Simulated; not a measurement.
# ZrGa₃: single-point calculation

System: ZrGa₃ (I4/mmm, 4 atoms in the cell).
Method: DFT LDA, scalar-relativistic, plane waves, PAW, no spin polarisation.

The structure derives from an entry of the Crystallography Open Database. Figures and captions count atoms from 1; the log counts them from 0 in places.

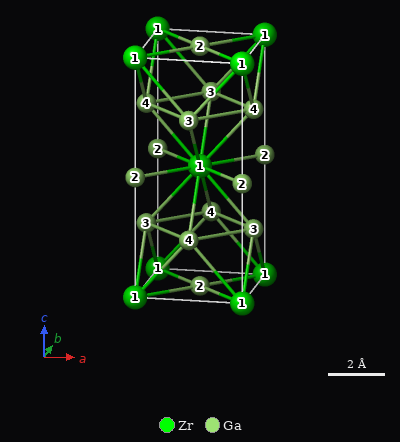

Figure 1. The input geometry (ball-and-stick view of the cell 2 times as large as that of the calculation, set on its symmetry axes, seen slightly off an axis; atoms are numbered from 1 in the order of the input).

### The input
```yaml
crystal:
  lattice:
    - [-1.96905, 1.96905, 4.4802286417]
    - [1.96905, -1.96905, 4.4802286417]
    - [1.96905, 1.96905, -4.4802286417]
  atoms:
    - { symbol: Zr, position: [0.0, 0.0, 0.0] }
    - { symbol: Ga, position: [0.5, 0.5, 0.0] }
    - { symbol: Ga, position: [0.75, 0.25, 0.5] }
    - { symbol: Ga, position: [0.25, 0.75, 0.5] }
basis:
  ecutwfc: 420
kpoints:
  mp_grid: { grid: [14, 14, 14] }
hamiltonian:
  xc: lda
scf:
  occupations: { method: gaussian, width: 0.15 }
output:
  forces: true
  stress: true
  eigenvalues: true
```

Machine: 2 threads of Intel Xeon @ 2.50GHz (Skylake/Cascade Lake), 189 GiB of memory available, shared host.

Launch command:
```bash
dft run input.yaml --threads 2 --pin off --max-ram 4096MiB --backend cpu --events-out ev --progress --plain --runs-dir out
```

### What the program printed
```
Engine: dft, x86_64-unknown-linux-gnu
Pseudopotentials: kind: paw
Pseudopotential: Zr, paw, valence charge 12, recommended cutoff 420 eV (normal), Zr.paw
Pseudopotential: Ga, paw, valence charge 13, recommended cutoff 420 eV (normal), Ga.paw
Functional definition: SPW92
  exchange = slater_x
  correlation = pw_c
Crystal: 4 atoms, lattice volume = 69.482 Å³
Basis set: ecut = 420 eV, 1371 PW (Γ)
Bands: 31, of which v1, the nominal top of the filled ones, is band 26 counted from 1 (25 counted from 0)
Symmetry: 16 space group operations
Space group: I4/mmm (ITA 139), of the structure as read, at distance tolerance 4.1e-5 Å
k-points: 244 of 2744
Non-local potential: Zr, projectors of the file, l = 0: 3, l = 1: 2, l = 2: 2, l = 3: 2
Non-local potential: Ga, projectors of the file, l = 0: 2, l = 1: 2, l = 2: 3, l = 3: 1
PAW form: soft (Blöchl's): semilocal exchange-correlation on the pseudo side does not see the compensation charge
PAW frozen core: Zr, regenerated for the run's functional, and the local potential with it (the file was generated under x = pbe(κ = 0.804, μ = 0.2195149727645171), c = pbe(β = 0.06672455060314922))
PAW frozen core: Ga, regenerated for the run's functional, and the local potential with it (the file was generated under x = pbe(κ = 0.804, μ = 0.2195149727645171), c = pbe(β = 0.06672455060314922))
PAW one-centre angular grid: Zr, 590 points (default); XC on 64 Gauss nodes
PAW one-centre angular grid: Ga, 590 points (default); XC on 64 Gauss nodes
Initial density: superposition of atomic densities (neutral atoms: chi_scale 0, normalization atom), corrected by the library's trained network
Initial wavefunctions: pseudopotential atomic-orbital guess
Functional: x = slater, c = lda
SCF iter   1: F=—  HF=-15200.495084 eV  |F-HF|=—  |Δ(HF+E_count)|=         —  Δρ=6.77e-3  dr2=1.83e-2  ethr=1.77e-3  ⟨swp⟩=5.3  Hψ=30098  notcnv=0
preconditioner: auto → Kerker (q_TF=auto, 2.591 Å⁻¹)  [metal: Δε(μ)=0.010 eV  Ē_g=16.019 eV  σ=0.150 eV  W_gap=0.04  n_scr=14 (ndim 8)  ℏωp=31.2 eV  f_vac=0.000  D(μ)=1.23/eV (n_scr^D=10)]
SCF iter   2: F=—  HF=-15200.490993 eV  |F-HF|=—  |Δ(HF+E_count)|=   4.09e-3  Δρ=3.17e-3  dr2=4.88e-3  ethr=3.60e-5  ⟨swp⟩=2.0  Hψ=15008  notcnv=0
SCF iter   3: F=—  HF=-15200.490070 eV  |F-HF|=—  |Δ(HF+E_count)|=   9.23e-4  Δρ=1.16e-3  dr2=4.76e-4  ethr=9.56e-6  ⟨swp⟩=2.9  Hψ=12707  notcnv=0
SCF iter   4: F=—  HF=-15200.489804 eV  |F-HF|=—  |Δ(HF+E_count)|=   2.66e-4  Δρ=3.61e-4  dr2=1.25e-4  ethr=9.32e-7  ⟨swp⟩=2.0  Hψ=10957  notcnv=0
SCF iter   5: F=—  HF=-15200.489770 eV  |F-HF|=—  |Δ(HF+E_count)|=   3.42e-5  Δρ=6.93e-5  dr2=5.77e-6  ethr=2.45e-7  ⟨swp⟩=2.9  Hψ=13472  notcnv=0
SCF iter   6: F=—  HF=-15200.489768 eV  |F-HF|=—  |Δ(HF+E_count)|=   1.68e-6  Δρ=1.64e-5  dr2=2.51e-7  ethr=1.13e-8  ⟨swp⟩=2.4  Hψ=12360  notcnv=0
SCF iter   7: F=—  HF=-15200.489768 eV  |F-HF|=—  |Δ(HF+E_count)|=   1.07e-8  Δρ=1.08e-5  dr2=6.00e-8  ethr=1.96e-10  ⟨swp⟩=7.4  Hψ=30907  notcnv=0
SCF iter   8: F=-15200.489768 eV  HF=-15200.489768 eV  |F-HF|=2.75e-9  |Δ(HF+E_count)|=   7.06e-8  Δρ=3.21e-6  dr2=5.67e-9  ethr=1.18e-10  ⟨swp⟩=4.1  Hψ=25645  notcnv=0
SCF 1 converged in 8 iterations: F = -15200.489768 eV  dr2 = 5.67e-9
  greatest PAW one-centre occupation: 0.997 electrons in one spin orbital (limit 2), on the Zr atom at site 0 (counted from 0), in its partial waves of l = 0
SCF converged after 8 iterations
Free energy (F): -15200.489768 eV
Harris-Foulkes:  -15200.489768 eV  (|F-HF|=2.75e-9)
Internal energy: -15200.475930 eV  (E = F + TS)
E sigma→0 (E₀):  -15200.482849 eV
Entropy (-TS):   -0.013838 eV (-3.460 meV/atom)
Fermi energy:    12.372834 eV
--- Per-component energies (eV) ---
  E_band       = -112.399545
  E_kinetic    = 683.928049
  E_local      = -5680.921285  (includes V_loc(G=0)·N_el)
  E_nonlocal   = 1358.638135
  E_hartree    = 2605.592130
  E_xc         = -370.055365
  E_vxc        = -370.280777  (∫ρ·V_xc dr)
  E_paw        = -8581.609283  (= ΣΔE_a)
  E_vpaw       = -1314.948910  (= ΣTr[D̂ρ^β])
  E_aug_tail   = -0.000358  (compensation charges beyond the density's cutoff)
  E_ewald      = -5221.603793
  E_core_change = 5.555841  (= ΣΔE_core)
  E_smearing   = -0.013838  (= −TS)
  E_closure    = -0.000000  (closes the sum)
  Σ components = -15200.489768   (vs F -15200.489768, Δ=0.00e0)
--- Forces (eV/Å), atoms counted from 1 ---
  atom   1  Zr    -0.00000000     0.00000000    -0.00000000
  atom   2  Ga     0.00000000     0.00000000     0.00000000
  atom   3  Ga     0.00000000     0.00000000     0.00000000
  atom   4  Ga    -0.00000000    -0.00000000    -0.00000000
  max |Σ_I F_I| component: 6.94e-18 eV/Å
--- Stress (GPa, compression-positive) ---
       -7.903812       0.000000       0.000000
        0.000000      -7.903812      -0.000000
        0.000000      -0.000000      -2.980408
  P = ⅓ Tr σ = -6.2627 GPa (-62.627 kbar)
--- Band table (eV; the first three rows and the last of 244) ---
  k-point 0: bands = ["-36.0967", "-14.2298", "-14.2298", "-14.1866", "-2.4952", "-2.3783", "-2.3766", "-2.2807", "-2.2807", "-2.2630", "-2.2566", "-2.2566", "-2.2439", "-2.2163", "-2.0788", "-2.0753", "-2.0753", "-2.0522", "-1.9273", "1.7594", "8.1158", "9.8641", "10.8679", "10.9598", "10.9598", "11.8757", "14.1183", "14.5150", "14.5150", "16.5153", "16.8427"]
  k-point 1: bands = ["-36.0963", "-14.2354", "-14.2336", "-14.1860", "-2.4835", "-2.3702", "-2.3694", "-2.2818", "-2.2795", "-2.2670", "-2.2593", "-2.2538", "-2.2296", "-2.2106", "-2.0880", "-2.0831", "-2.0708", "-2.0582", "-1.9419", "1.8691", "8.1975", "9.6931", "10.1193", "10.7796", "11.1466", "12.8679", "13.0231", "14.6976", "15.1510", "15.9806", "16.8901"]
  k-point 2: bands = ["-36.0952", "-14.2500", "-14.2440", "-14.1842", "-2.4554", "-2.3490", "-2.3488", "-2.2853", "-2.2773", "-2.2755", "-2.2561", "-2.2417", "-2.2009", "-2.1993", "-2.1048", "-2.1030", "-2.0766", "-2.0750", "-1.9750", "2.1943", "8.4024", "9.1227", "9.3948", "10.5825", "11.4430", "11.7479", "14.2553", "15.1187", "15.4689", "15.5414", "16.5765"]
  k-point 243: bands = ["-36.0965", "-14.2300", "-14.2300", "-14.1994", "-2.4791", "-2.4478", "-2.4130", "-2.4130", "-2.3149", "-2.3002", "-2.2784", "-2.2211", "-2.1123", "-2.1123", "-2.0896", "-2.0896", "-2.0543", "-2.0197", "-1.9273", "3.3750", "4.2387", "9.6942", "11.4624", "11.4624", "12.3157", "13.6983", "13.6983", "14.1675", "15.6479", "17.1198", "17.2345"]
```

### Summary

```csv
quantity,value
outcome,converged
space group (tolerance 0.01 Å),I4/mmm (139)
electrons treated,51
free energy,−15200.4898 eV
Fermi energy,12.373 eV
gap on the k-point mesh,none (metallic)
pressure,−6.26 GPa
largest force (length of the vector),under 0.001 eV/Å
wall time,59 s (CPU time 67 s)
peak memory,0.66 GiB
```
